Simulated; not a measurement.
# Band structures of WS₂ and WSe₂

WS₂ and WSe₂ in single layers of one structure, both from an r²SCAN calculation with spin–orbit coupling by the program. They differ in one element alone, S and Se, which stand in one column of the periodic table. Each panel has its zero at its own valence-band top.

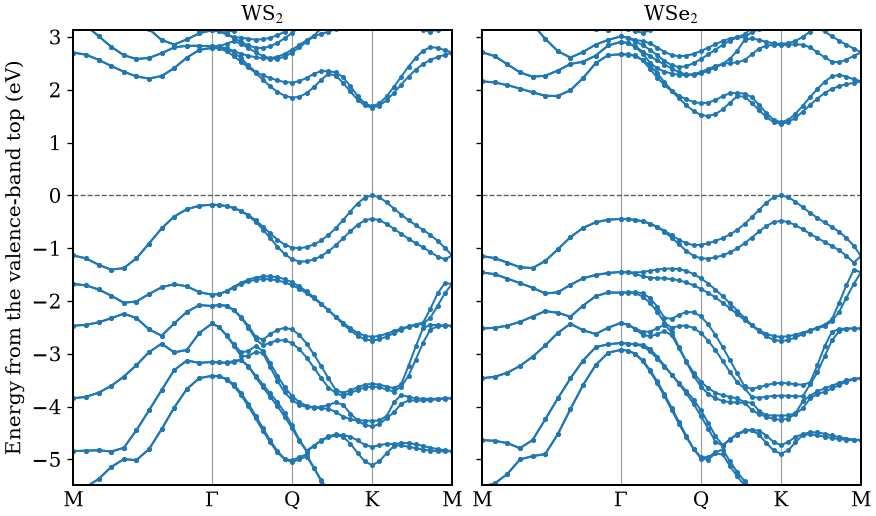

```
compound  a (Å)  gap on the path (eV)    kind  valence top  conduction bottom
     WS₂   3.18                  1.66  direct            K                  K
    WSe₂   3.31                  1.35  direct            K                  K
```

From WS₂ to WSe₂ the gap falls, from 1.66 to 1.35 eV. Both gaps are direct on this path. Spin–orbit coupling is included.

Run times and hardware (r2SCAN, spin-orbit, 3 atoms, k-mesh 12×12×1, cutoff 500 eV), on shared hosts:

| run | formula | hardware | wall time |
| --- | --- | --- | --- |
| SCF, fields at the nuclei and bands | WS2 | 4 threads of Arm Neoverse N1 | 94 s |
| SCF and bands | WSe2 | 4 threads of Intel Xeon at 2.50GHz (Skylake/Cascade Lake) | 2.1 min |
